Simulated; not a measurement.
# F₃H₂NSn: reading failed and doubtful runs

Aim: try 3 inputs for F₃H₂NSn as typed, read how each ends, and find what has to change.

Computed with an electronic-structure code, Gaussian basis. Level: the settings change from run to run.

**1. The geometry**

An earlier PBE0-D4 in a triple-zeta def2 set relaxation fixed the geometry. Sn takes a core potential in def2 sets; no spin-orbit term is included.

SMILES `[NH2][Sn]([F])([F])[F]`, 7 atoms, charge 0, spin multiplicity 1.

Atoms are counted from 1 here; the program's logs count them from 0.

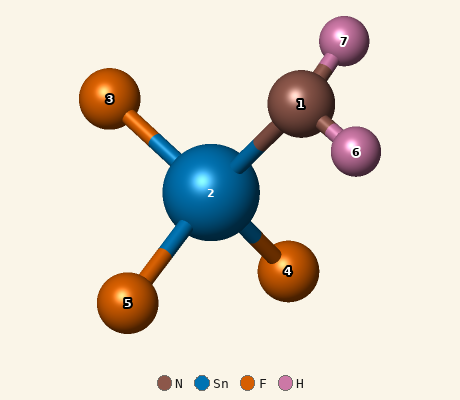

The structure; nitrogen brown, tin blue, fluorine orange, hydrogen pink; atoms are numbered from 1 in the order of the file.

**2. Input 1**

in.yaml reads:

```yaml
crystal:
  periodic: [false, false, false]
  atoms:
    - {symbol: N, position_ang: [-0.459711, 1.075236, 0.625189]}
    - {symbol: Sn, position_ang: [0.373931, -0.508603, -0.224946]}
    - {symbol: F, position_ang: [0.825179, -1.795531, 1.082029]}
    - {symbol: F, position_ang: [-0.645295, -1.458482, -1.512232]}
    - {symbol: F, position_ang: [1.955587, -0.016043, -1.132270]}
    - {symbol: H, position_ang: [-0.701935, 1.795610, -0.044379]}
    - {symbol: H, position_ang: [-1.286455, 0.839713, 1.160911]}
basis:
  gaussian: {orbitals: def2-TZVP, nuclear_model: gaussian}
total_charge: -1
magnetization: {spin_polarized: true, initial_magnetization: 1}
hamiltonian: {xc: {name: HF}}
correlation: {method: mp2, frozen_orbitals: {N: 0}}
output: {forces: true}
```

Command:

```bash
dft run in.yaml --threads 4 --pin off --events-out ev --progress --plain --max-ram 10444MiB
```

Standard output:

```text
Functional definition: HF
  name "HF"
  cite "Fock, Z. Phys. 61, 126 (1930) doi:10.1007/BF01340294"
  parent pbe
  exchange = exact_x
  correlation = 0
Error: "frozen_orbitals" has no count for Sn
```

It took 0.05 s on 4 threads of Arm Neoverse N1, shared host.

**Diagnosis.** The program refused the input. Frozen orbitals are typed for one element alone, and the program wants a count for each. It also asks for charge -1 and multiplicity 2, another species or state than the molecule above. Fix: leave frozen_orbitals out, or give every element a count that its core really has, and set charge and spin to those of the species named.

**3. Input 2**

in.yaml reads:

```yaml
crystal:
  periodic: [false, false, false]
  atoms:
    - {symbol: N, position_ang: [-0.459711, 1.075236, 0.625189]}
    - {symbol: Sn, position_ang: [0.373931, -0.508603, -0.224946]}
    - {symbol: F, position_ang: [0.825179, -1.795531, 1.082029]}
    - {symbol: F, position_ang: [-0.645295, -1.458482, -1.512232]}
    - {symbol: F, position_ang: [1.955587, -0.016043, -1.132270]}
    - {symbol: H, position_ang: [-0.701935, 1.795610, -0.044379]}
    - {symbol: H, position_ang: [-1.286455, 0.839713, 1.160911]}
basis:
  gaussian: {orbitals: def2-TZVP}
total_charge: -2
hamiltonian: {xc: {name: wPBEh}}
```

Same command.

Standard output:

```text
Functional definition: wPBEh
  name "wPBEh"
  cite "Heyd, Scuseria & Ernzerhof, J. Chem. Phys. 118, 8207 (2003) doi:10.1063/1.1564060"
  cite "Krukau, Vydrov, Izmaylov & Scuseria, J. Chem. Phys. 125, 224106 (2006) doi:10.1063/1.2404663"
  cite "Heyd & Scuseria, J. Chem. Phys. 120, 7274 (2004) doi:10.1063/1.1668634"
  cite "Ernzerhof & Perdew, J. Chem. Phys. 109, 3313 (1998) doi:10.1063/1.476928"
  cite "Perdew, Burke & Ernzerhof, Phys. Rev. Lett. 77, 3865 (1996) doi:10.1103/PhysRevLett.77.3865"
  parent pbe
  parameter a = 0.25
  parameter omega = 0.11/bohr
  exchange = wpbe_x - a*pbe_x_sr(omega) + a*exact_x_sr(omega)
  correlation = pbe_c
1172 factors; their error is unknown
80 factors; integrals over basis functions are off by at most 2.8e-7 eV
mean field evaluation 1: about -15488.1419 eV, gradient 6.5e1 eV
mean field evaluation 2: about -15414.6519 eV, gradient 1.8e2 eV
mean field evaluation 4: about -15497.6247 eV, gradient 2.1e1 eV
mean field evaluation 8: about -15498.4490 eV, gradient 2.7e-1 eV
mean field evaluation 16: about -15498.5564 eV, gradient 4.4e-4 eV
mean field -15498.55637383 eV, -569.5614414394 hartree, gradient 2.5e-5 eV, S^2 0.000000; 0 other end points of the search recorded, 0 dependent functions left out
reference -15498.55642775 eV, -569.5614434210 hartree; 30, 30 occupied and 156, 156 virtual orbitals, 1172 factors
Total energy: -15498.55642775 eV, -569.5614434210 hartree
```

It took 3.5 s on 4 threads of Arm Neoverse N1, shared host; peak memory 0.34 GiB.

What is wrong: It ended without an error, which proves nothing about the input. The charge is far from anything that the molecule holds. It asks for charge -2; the species has 0. Its energy belongs to another ion. Fix: type the charge that the molecule really has.

**4. Input 3**

in.yaml reads:

```yaml
crystal:
  periodic: [false, false, false]
  atoms:
    - {symbol: N, position_ang: [-0.459711, 1.075236, 0.625189]}
    - {symbol: Sn, position_ang: [0.373931, -0.508603, -0.224946]}
    - {symbol: F, position_ang: [0.825179, -1.795531, 1.082029]}
    - {symbol: F, position_ang: [-0.645295, -1.458482, -1.512232]}
    - {symbol: F, position_ang: [1.955587, -0.016043, -1.132270]}
    - {symbol: H, position_ang: [-0.701935, 1.795610, -0.044379]}
    - {symbol: H, position_ang: [-1.286455, 0.839713, 1.160911]}
basis:
  gaussian: {orbitals: x2c-TZVPPall}
hamiltonian: {xc: {name: HF}, dispersion: d4}
scf: {lower_state_search: full}
output: {forces: true}
```

Same command.

Standard output:

```text
Functional definition: HF
  name "HF"
  cite "Fock, Z. Phys. 61, 126 (1930) doi:10.1007/BF01340294"
  parent pbe
  exchange = exact_x
  correlation = 0
1687 factors; their error is unknown
mean field evaluation 1: about -177639.6995 eV, gradient 5.5e1 eV
mean field evaluation 2: about -177642.5594 eV, gradient 3.8e1 eV
mean field evaluation 4: about -177644.4760 eV, gradient 9.2e-1 eV
mean field evaluation 8: about -177646.3566 eV, gradient 1.7e-1 eV
mean field evaluation 16: about -177641.5850 eV, gradient 5.5e1 eV
mean field -177646.35331838 eV, -6528.3830714274 hartree, gradient 1.5e-5 eV, S^2 0.000000; 0 other end points of the search recorded, 0 dependent functions left out
the calculation of the forces begins
reference -177646.35331838 eV, -6528.3830714274 hartree; 43, 43 occupied and 169, 169 virtual orbitals, 1687 factors
Total energy: -177646.79512875 eV, -6528.3993076589 hartree
Relativity: scalar
Atom 0 at    -0.459711     1.075236     0.625189 Å, force    -0.640887    -0.107692    -0.396604 eV/Å
Atom 1 at     0.373931    -0.508603    -0.224946 Å, force     0.330998    -0.424210    -0.175569 eV/Å
Atom 2 at     0.825179    -1.795531     1.082029 Å, force    -0.174077     0.470167    -0.508808 eV/Å
Atom 3 at    -0.645295    -1.458482    -1.512232 Å, force     0.408472     0.399093     0.531713 eV/Å
Atom 4 at     1.955587    -0.016043    -1.132270 Å, force    -0.600601    -0.202328     0.328325 eV/Å
Atom 5 at    -0.701935     1.795610    -0.044379 Å, force     0.134160    -0.401007     0.531199 eV/Å
Atom 6 at    -1.286455     0.839713     1.160911 Å, force     0.541935     0.265977    -0.310255 eV/Å
Dipole moment:    -0.564715     0.574574     0.180385 e Å
```

Wall time 6.5 s (4 threads of Arm Neoverse N1, shared host); peak memory 0.7 GiB.

The program accepted this input and the run converged.

**5. How the tries ended**

```
input            level      ended                                                                                    cause    time
    1    MP2/def2-TZVP    refused  frozen orbitals are typed for one element alone, and the program wants a count for each  0.05 s
    2  wPBEh/def2-TZVP  converged                                  the charge is far from anything that the molecule holds   3.5 s
    3  HF/x2c-TZVPPall  converged                                                                                            6.5 s
```

In words: 1 refused, 2 converged. A refusal costs next to no computing time. The dangerous case is the input that converges on a wrong geometry, charge, spin, basis or grid: often only a look at the input shows it.

A small anion of this charge may not be bound in the gas phase; the finite basis can hold electrons that would leave.
